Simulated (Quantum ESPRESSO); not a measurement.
# Phonon dispersion of Ca

Calcium (Ca, space group Fm3̄m, No. 225), a = 5.337 Å. Frequencies computed with LDA in Quantum ESPRESSO by density-functional perturbation theory on 4 × 4 × 4 wavevectors, at the computed lattice constants.

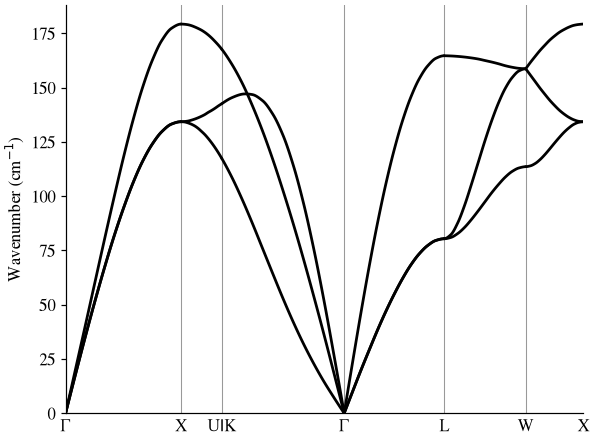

There is one atom in the primitive cell, so all three branches are acoustic. The top of the dispersion is 179 cm⁻¹, reached at X. The slopes of the acoustic branches next to Γ give speeds of sound towards X of 3.3 km/s for the two transverse waves and 3.8 km/s for the longitudinal one.

| point | frequencies (cm⁻¹) |
| --- | --- |
| Γ | 0.0 (3×) |
| X | 134 (2×), 179 |
| U, K | 117, 143, 168 |
| L | 80.4 (2×), 165 |
| W | 114, 159 (2×) |

Wall times in the study that this comes from, which may hold more runs than are used here (LDA, Ca, 1 atom, k-mesh 12×12×12, cutoff 72 Ry, q-mesh 4×4×4), on shared hosts:

| program | run | hardware | wall time |
| --- | --- | --- | --- |
| Quantum ESPRESSO's ph.x | phonons by linear response | 4 MPI ranks of AMD EPYC 7R43 (Zen 3) | 28 min |
| Quantum ESPRESSO's matdyn.x | phonon dispersion | 1 thread of AMD EPYC 7R43 (Zen 3) | 0.73 s |

Each time is that of one step. Some steps read the files of earlier runs, which need not all be listed here.

[This study's Quantum ESPRESSO runs used version 7.5.]
